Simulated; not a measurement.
# LiF (Fm-3m): F_i (8-fold void), q = −1

Aim: the structure, spin and electronic states of F_i (8-fold void) in LiF (Fm-3m) with charge −1. The model is a cell of 54 host atoms with 1 F put in.

Calculated with an electronic-structure code; plane-wave PAW DFT, PBEsol and HSE06; relaxation and single points of a defect supercell at fixed charge in a uniform background.

## 1. The starting structure

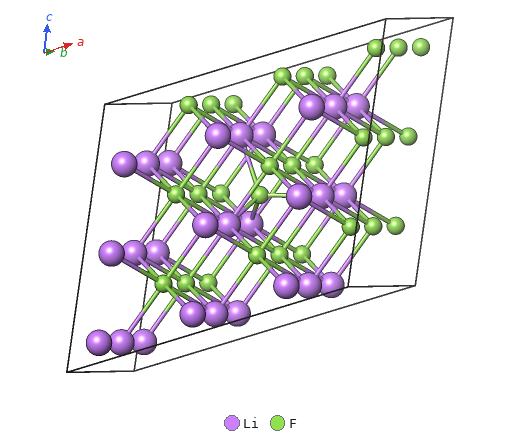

The starting structure, seen slightly off an axis (lithium purple, fluorine green). Bonds to atoms that aren't drawn are left out.

The cell holds 55 atoms: 27 Li and 28 F. Cell: a = 8.499 Å, b = 8.499 Å, c = 8.499 Å, α = 60.0°, β = 60.0°, γ = 60.0°. It derives from LiF (space group Fm-3m). Nearest the centre at fractional (0.083, 0.750, 0.750): F55 at 0.00 Å, Li17 at 1.73 Å, F54 at 1.73 Å, F16 at 1.73 Å, F12 at 1.73 Å, Li5 at 1.73 Å, Li13 at 1.73 Å, Li35 at 1.73 Å. The cell carries charge −1.

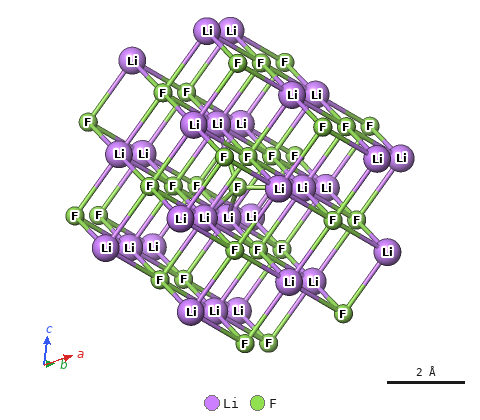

The atoms within 5 Å of the centre.

As a file:

```xyz
55
Lattice="0.0000 6.0099 6.0099 6.0099 0.0000 6.0099 6.0099 6.0099 0.0000" Properties=species:S:1:pos:R:3 pbc="T T T"
Li    0.0000    0.0000    0.0000
F     2.0033    2.0033    2.0033
Li    2.0033    2.0033    0.0000
F     4.0066    4.0066    2.0033
Li    4.0066    4.0066    0.0000
F     6.0099    6.0099    2.0033
Li    2.0033    0.0000    2.0033
F     4.0066    2.0033    4.0066
Li    4.0066    2.0033    2.0033
F     6.0099    4.0066    4.0066
Li    6.0099    4.0066    2.0033
F     8.0132    6.0099    4.0066
Li    4.0066    0.0000    4.0066
F     6.0099    2.0033    6.0099
Li    6.0099    2.0033    4.0066
F     8.0132    4.0066    6.0099
Li    8.0132    4.0066    4.0066
F    10.0165    6.0099    6.0099
Li    0.0000    2.0033    2.0033
F     2.0033    4.0066    4.0066
Li    2.0033    4.0066    2.0033
F     4.0066    6.0099    4.0066
Li    4.0066    6.0099    2.0033
F     6.0099    8.0132    4.0066
Li    2.0033    2.0033    4.0066
F     4.0066    4.0066    6.0099
Li    4.0066    4.0066    4.0066
F     6.0099    6.0099    6.0099
Li    6.0099    6.0099    4.0066
F     8.0132    8.0132    6.0099
Li    4.0066    2.0033    6.0099
F     6.0099    4.0066    8.0132
Li    6.0099    4.0066    6.0099
F     8.0132    6.0099    8.0132
Li    8.0132    6.0099    6.0099
F    10.0165    8.0132    8.0132
Li    0.0000    4.0066    4.0066
F     2.0033    6.0099    6.0099
Li    2.0033    6.0099    4.0066
F     4.0066    8.0132    6.0099
Li    4.0066    8.0132    4.0066
F     6.0099   10.0165    6.0099
Li    2.0033    4.0066    6.0099
F     4.0066    6.0099    8.0132
Li    4.0066    6.0099    6.0099
F     6.0099    8.0132    8.0132
Li    6.0099    8.0132    6.0099
F     8.0132   10.0165    8.0132
Li    4.0066    4.0066    8.0132
F     6.0099    6.0099   10.0165
Li    6.0099    6.0099    8.0132
F     8.0132    8.0132   10.0165
Li    8.0132    8.0132    8.0132
F    10.0165   10.0165   10.0165
F     9.0148    5.0082    5.0082
```

The host's dielectric constants go in as inputs: 2.09 for the electrons alone, 9.46 with the ions, from a response run on this crystal (DFPT, PBEsol) at that run's own cell.

The cell's shortest repeat is 8.5 Å.

## 2. Relaxation, PBEsol

Random displacements of about 0.05 Å break the site symmetry at the start, so that the relaxation can reach a distorted minimum if there is one. Forces are taken at one point at (¼, ¼, ¼). The cell holds 1 electron more than the neutral one, with a uniform background that keeps it neutral on the whole.

qm1.relax/input.yaml reads:

```yaml
crystal:
  lattice:
    - [0.0, 2.00329385, 2.00329385]
    - [2.00329385, 0.0, 2.00329385]
    - [2.00329385, 2.00329385, 0.0]
  atoms:
    - { symbol: Li, position: [0.0, 0.0, 0.0] }
    - { symbol: F, position: [0.5, 0.5, 0.5] }
  supercell: [3, 3, 3]
  defects: [{ interstitial: { symbol: F, position: [0.083333, 0.75, 0.75] } }]
total_charge: -1
basis:
  ecutwfc: 420
  xc_grid: 2
hamiltonian:
  xc: pbesol
  pseudopotentials: { kind: paw, paw: { folder: soft_1 }, xc_functional: pbe }
kpoints:
  mp_grid: { grid: [1, 1, 1], shift: [0.25, 0.25, 0.25] }
scf:
  occupations: { method: fixed }
  max_iter: 100
output:
  forces: true
  charged_corrections:
    epsilon: 2.09
    static_epsilon: 9.46
    defect_position: [0.083333, 0.75, 0.75]
relax:
  f_tol: 0.02
  max_steps: 60
  random_displacement: { amplitude: 0.05, seed: 909 }
checkpoint:
  write: "../qm1.relax.run"
  compress: false
  write_wavefunctions: true
  write_every: 100000
```

Started as:

```bash
> dft run input.yaml --threads 8 --pin off --max-ram 18841MiB --backend cpu --events-out ev --progress --plain --runs-dir out
```

Numbers of over 12 decimals in the logs are rounded to 6 here.

What it wrote:

```text
[... repeated set-up lines and file paths are left out, and long positions are rounded to six places ...]
Engine: dft, aarch64-unknown-linux-gnu
Pseudopotentials: kind: paw
Pseudopotential: Li, paw, valence charge 3, recommended cutoff 420 eV (normal), soft_1/Li.paw
Pseudopotential: F, paw, valence charge 7, recommended cutoff 420 eV (normal), soft_1/F.paw
Functional definition: PBEsol
  exchange = pbesol_x
  correlation = pbesol_c
Crystal: 55 atoms, lattice volume = 434.138 Å³
Basis set: ecut = 420 eV, 8441 PW (Γ), exchange–correlation on 120×120×120 points (8 copies of the dense FFT grid, shifted against one another)
Bands: 194, of which v1, the nominal top of the filled ones, is band 139 counted from 1 (138 counted from 0)
Symmetry: 1 space group operations
k-points: 1
Non-local potential: Li, projectors of the file, l = 0: 3, l = 1: 2, l = 2: 1
Non-local potential: F, projectors of the file, l = 0: 2, l = 1: 2, l = 2: 1
PAW form: soft (Blöchl's): semilocal exchange-correlation on the pseudo side does not see the compensation charge
PAW frozen core: F, regenerated for the run's functional, and the local potential with it (the file was generated under x = pbe(κ = 0.804, μ = 0.219515), c = pbe(β = 0.066725))
PAW one-centre angular grid: Li, 110 points (default); XC on 64 Gauss nodes
PAW one-centre angular grid: F, 110 points (default); XC on 64 Gauss nodes
Initial density: superposition of atomic densities (chi_scale 0.1, normalization cell, long waves kept (reshape's long-wave potential 0.26 eV rms))
Initial wavefunctions: pseudopotential atomic-orbital guess
Functional: x = pbesol(κ = 0.804, μ = 0.123457), c = pbesol(β = 0.046)
SCF iter   1: F=—  HF=-27959.742870 eV  |F-HF|=—  |Δ(HF+E_count)|=         —  Δρ=6.84e-2  dr2=1.14e1  ethr=3.10e-3  ⟨swp⟩=5.0  Hψ=632  notcnv=0  defer=46
preconditioner: auto → Resta (q_TF=auto, 2.533 Å⁻¹)  ε∞=2.9  [insulator: Δε(μ)=3.995 eV  Ē_g=19.598 eV  n_scr=112 (ndim 8)  ℏωp=26.7 eV  f_vac=0.000  ε∞_Penn≈2.9]
SCF iter   2: F=—  HF=-27960.220883 eV  |F-HF|=—  |Δ(HF+E_count)|=   4.78e-1  Δρ=3.42e-2  dr2=2.66e0  ethr=3.10e-3  ⟨swp⟩=2.0  Hψ=296  notcnv=0  defer=46
SCF iter   3: F=—  HF=-27960.880844 eV  |F-HF|=—  |Δ(HF+E_count)|=   6.60e-1  Δρ=1.40e-2  dr2=5.53e-1  ethr=9.58e-4  ⟨swp⟩=3.0  Hψ=288  notcnv=0  defer=53
SCF iter   4: F=—  HF=-27960.970906 eV  |F-HF|=—  |Δ(HF+E_count)|=   9.01e-2  Δρ=1.73e-3  dr2=7.42e-3  ethr=1.99e-4  ⟨swp⟩=2.0  Hψ=234  notcnv=0  defer=53
SCF iter   5: F=—  HF=-27960.981746 eV  |F-HF|=—  |Δ(HF+E_count)|=   1.08e-2  Δρ=1.03e-3  dr2=2.55e-3  ethr=2.67e-6  ⟨swp⟩=2.0  Hψ=318  notcnv=0  defer=53
SCF iter   6: F=—  HF=-27960.981143 eV  |F-HF|=—  |Δ(HF+E_count)|=   6.04e-4  Δρ=1.61e-4  dr2=7.54e-5  ethr=9.18e-7  ⟨swp⟩=3.0  Hψ=237  notcnv=0  defer=53
SCF iter   7: F=-27960.981193 eV  HF=-27960.981192 eV  |F-HF|=1.14e-6  |Δ(HF+E_count)|=   4.95e-5  Δρ=3.71e-5  dr2=5.51e-6  ethr=3.60e-9  ⟨swp⟩=4.0  Hψ=485  notcnv=0
SCF 1 converged in 7 iterations: F = -27960.981193 eV  dr2 = 5.51e-6
  greatest PAW one-centre occupation: 1.000 electrons in one spin orbital (limit 2), on the Li atom at site 16 (counted from 0), in its partial waves of l = 0
relax step   1: F+E_penalty+E_count = -27960.98119324 eV  Δ(F+E_penalty+E_count) = +0.000e0 eV  max|allowed force component| = 7.989e0 eV/Å  Δτ_max = 0.0000 Å  (7 SCF iters, dr2 threshold 1.00e-5 eV, accepted)
[... the SCF cycles and remarks between the steps are left out from here to the last step ...]
relax step   2: F+E_penalty+E_count = -27966.44559776 eV  Δ(F+E_penalty+E_count) = -5.464e0 eV  max|allowed force component| = 3.359e0 eV/Å  Δτ_max = 0.1949 Å  (6 SCF iters, dr2 threshold 1.00e-4 eV, accepted)
relax step   3: F+E_penalty+E_count = -27968.87057653 eV  Δ(F+E_penalty+E_count) = -2.425e0 eV  max|allowed force component| = 8.645e-1 eV/Å  Δτ_max = 0.2000 Å  (6 SCF iters, dr2 threshold 1.00e-4 eV, accepted)
relax step   4: F+E_penalty+E_count = -27969.12083869 eV  Δ(F+E_penalty+E_count) = -2.503e-1 eV  max|allowed force component| = 3.531e-2 eV/Å  Δτ_max = 0.1061 Å  (5 SCF iters, dr2 threshold 4.95e-5 eV, accepted)
relax step   5: F+E_penalty+E_count = -27969.12085077 eV  Δ(F+E_penalty+E_count) = -1.209e-5 eV  max|allowed force component| = 3.529e-2 eV/Å  Δτ_max = 0.0000 Å  (5 SCF iters, accepted)
SCF iter   1: F=—  HF=-27969.121033 eV  |F-HF|=—  |Δ(HF+E_count)|=         —  Δρ=2.73e-4  dr2=1.06e-4  ethr=3.58e-7  ⟨swp⟩=4.0  Hψ=359  notcnv=0  defer=53
SCF iter   2: F=—  HF=-27969.121026 eV  |F-HF|=—  |Δ(HF+E_count)|=   6.55e-6  Δρ=1.32e-4  dr2=2.24e-5  ethr=3.81e-8  ⟨swp⟩=2.0  Hψ=291  notcnv=0  defer=47
SCF iter   3: F=—  HF=-27969.121386 eV  |F-HF|=—  |Δ(HF+E_count)|=   3.60e-4  Δρ=4.29e-5  dr2=4.46e-6  ethr=8.06e-9  ⟨swp⟩=2.0  Hψ=236  notcnv=0  defer=47
SCF iter   4: F=—  HF=-27969.121386 eV  |F-HF|=—  |Δ(HF+E_count)|=   9.04e-8  Δρ=7.81e-6  dr2=1.58e-7  ethr=1.60e-9  ⟨swp⟩=2.0  Hψ=236  notcnv=0  defer=47
SCF iter   5: F=-27969.121386 eV  HF=-27969.121386 eV  |F-HF|=2.90e-8  |Δ(HF+E_count)|=   3.10e-8  Δρ=4.37e-6  dr2=4.51e-8  ethr=3.60e-11  ⟨swp⟩=4.0  Hψ=475  notcnv=0
SCF 6 converged in 5 iterations: F = -27969.121386 eV  dr2 = 4.51e-8
relax step   6: F+E_penalty+E_count = -27969.12138572 eV  Δ(F+E_penalty+E_count) = -5.349e-4 eV  max|allowed force component| = 9.421e-3 eV/Å  Δτ_max = 0.0039 Å  (5 SCF iters, accepted)
NSCF: frozen V_eff on 1 k-points
the band table was solved once a step of the walk had ended and its energy, with any forces and stress, was formed, with the checks that follow a solve (924 applications of the Hamiltonian). They found nothing against the state; [...]
SCF converged after 5 iterations
Free energy (F): -27969.121386 eV
Harris-Foulkes:  -27969.121386 eV  (|F-HF|=2.90e-8)
Internal energy: -27969.121386 eV  (E = F + TS)
E sigma→0 (E₀):  -27969.121386 eV
Fermi energy:    2.928036 eV
--- Per-component energies (eV) ---
  E_band       = -3117.749367
  E_kinetic    = 6051.097289
  E_local      = -18018.779182  (includes V_loc(G=0)·N_el)
  E_nonlocal   = 1935.532375
  E_hartree    = 6257.741616
  E_xc         = -2405.905913
  E_vxc        = -3108.493548  (∫ρ·V_xc dr)
  E_paw        = -6168.137145  (= ΣΔE_a)
  E_vpaw       = -2492.622023  (= ΣTr[D̂ρ^β])
  E_aug_tail   = 0.027296  (compensation charges beyond the density's cutoff)
  E_ewald      = -15621.886116
  E_core_change = 1.188395  (= ΣΔE_core)
  E_smearing   = -0.000000  (= −TS)
  E_closure    = -0.000000  (closes the sum)
  E_deformation_potential = -15.990046  (in the stress; not in F)
  Σ components = -27969.121386   (vs F -27969.121386, Δ=0.00e0)
--- Forces (eV/Å), atoms counted from 1 ---
  atom   1  Li     0.00215801    -0.00095380     0.00120857
  atom   2  F     -0.00013089     0.00176630     0.00205328
  [... 2 atoms left out ...]
  atom   5  Li    -0.00115001     0.00442753     0.00056455
  [... 6 atoms left out ...]
  atom  12  F     -0.00307935    -0.00942146    -0.00118321
  atom  13  Li     0.00562483    -0.00545500     0.00174379
  [... 2 atoms left out ...]
  atom  16  F      0.00428771     0.00419600     0.00022667
  atom  17  Li    -0.00464437     0.00703628    -0.00120369
  atom  18  F      0.00235718    -0.00535094    -0.00442087
  [... 16 atoms left out ...]
  atom  35  Li    -0.00331900    -0.00370170     0.00236905
  [... 12 atoms left out ...]
  atom  48  F     -0.00052639    -0.00267496    -0.00150936
  [... 5 atoms left out ...]
  atom  54  F      0.00119982     0.00740128     0.00152356
  atom  55  F     -0.00518840     0.00317317    -0.00158248
  max |Σ_I F_I| component: 1.86e-5 eV/Å
--- Charged-cell corrections in eV (Makov–Payne, q = -1.000 e, ε = 9.460) ---
  F (periodic)     = -27969.121386  (uncorrected; the corrections below are reported, never added to it)
  E_corr1          = +0.290309  (monopole, q²α_M/2εL)
  F Makov-Payne    = -27968.831076  (F + E_corr1; no measured alignment; for a localised charge, not one spread in a band: unchecked)
  no potential alignment in this run, which stands beside a crystal: run the host's input off dft write-host-input, and read the two finished runs by dft place-levels (neither reads a slab, a wire or a sheet, whose cell leaves a vacuum)
--- Band table (eV) ---
  k-point 0: bands = ["-39.2952", "-39.2757", "-39.2735", "-39.2728", [... 186 left out ...] "19.0546", "19.2799", "19.2859", "19.5255"]
--- Relaxed structure (6 steps of the walk, 6 accepted, 0 SCFs on fresh bases) ---
  F+E_penalty+E_count = -27969.12138572 eV   max|allowed force component| = 9.421e-3 eV/Å
  atoms:
    - { symbol: Li, position: [0.003131, 0.001108, 0.001791] }
    - { symbol: F, position: [0.164075, 0.169262, 0.170113] }
    [... 2 atoms left out ...]
    - { symbol: Li, position: [-0.002201, 0.003999, 0.665854] }
    [... 6 atoms left out ...]
    - { symbol: F, position: [0.188789, 0.435378, 0.857480] }
    - { symbol: Li, position: [0.001330, 0.663580, 0.003333] }
    [... 2 atoms left out ...]
    - { symbol: F, position: [0.187794, 0.855500, 0.434828] }
    - { symbol: Li, position: [-0.002780, 0.669555, 0.665657] }
    - { symbol: F, position: [0.190179, 0.854956, 0.856268] }
    [... 16 atoms left out ...]
    - { symbol: Li, position: [0.334770, 0.666047, 0.668609] }
    [... 12 atoms left out ...]
    - { symbol: F, position: [0.832622, 0.499655, 0.834294] }
    [... 5 atoms left out ...]
    - { symbol: F, position: [0.766433, 0.856205, 0.854763] }
    - { symbol: F, position: [0.082229, 0.751863, 0.750997] }
```

Elapsed: 11 s, on 8 threads of Arm Neoverse V2, shared host; peak memory 0.83 GiB; 70 s of CPU time.

Step by step:

```tsv
step	energy less that of the first step (eV)	largest force component (eV/Å)
1	0.0000	7.9887
2	-5.4644	3.3595
3	-7.8894	0.8645
4	-8.1396	0.0353
5	-8.1397	0.0353
6	-8.1402	0.0094
```

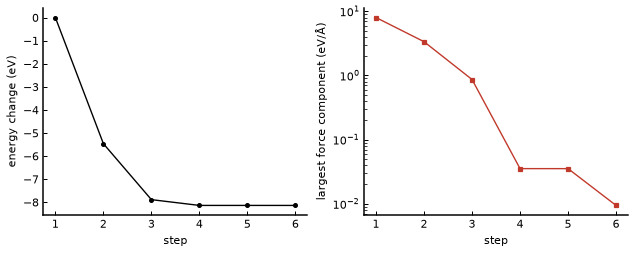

Energy and largest force along the relaxation.

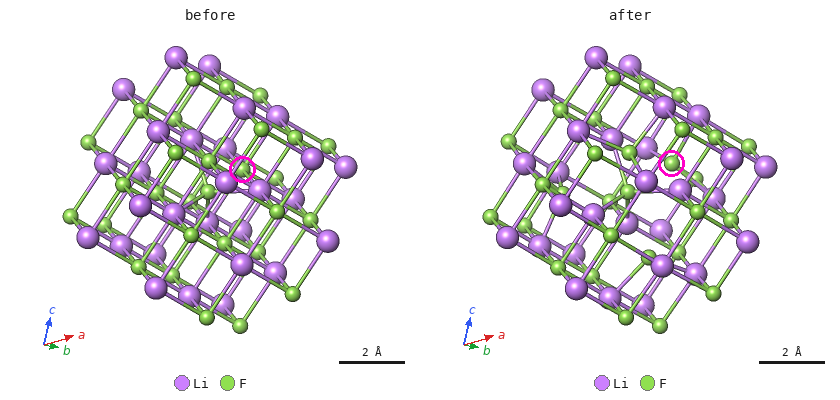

Before and after: the atoms that start within 5 Å of the centre. F18, which moves most, is ringed if it is among them.

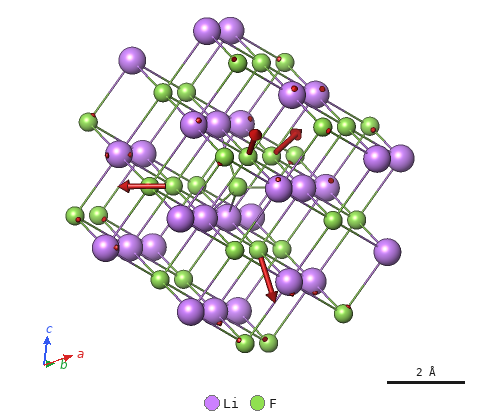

Displacements in the relaxation from the typed sites near the centre, exaggerated, the mean shift taken out; the longest in the cell stands for 0.46 Å.

The atoms that moved most (Å, from the sites as typed, ahead of the random displacement, the mean shift of all atoms taken out):

```tsv
atom	dx	dy	dz	length
F18	0.261	0.275	0.270	0.465
F54	0.259	-0.277	-0.266	0.464
F16	-0.266	-0.269	0.258	0.458
F12	-0.251	0.274	-0.257	0.452
Li25	-0.027	0.029	-0.027	0.048
Li41	0.027	-0.028	-0.027	0.047
Li3	-0.028	-0.023	0.028	0.046
Li31	0.025	0.024	0.027	0.044
```

The largest force component ends at 0.0094 eV/Å, within the tolerance of 0.02 eV/Å. The energy fell by 8.14 eV, counted from the randomly displaced start.

Neighbours of F55 at the end:

```tsv
atom	distance (Å)
Li5	1.750
Li13	1.751
Li35	1.753
Li17	1.753
F54	2.192
F16	2.194
F18	2.195
F12	2.196
```

[end of part 1 of 2]

[Logs are printed without paths, hosts, clocks, repeated set-up lines and the standing remarks that a program may print on its own settings, such as how far it seeks lower states.]

[Hosts, paths, dates, database ids (printed as entryN), source tags and the programs' standing remarks are cut or masked in the printed files.]

[A defect's name tells the site on which it was built; relaxed atoms can leave that site.]

[For some hosts the program warned that the k-mesh of the response run may be too coarse for force constants and the static dielectric constant; such warnings are not shown here.]
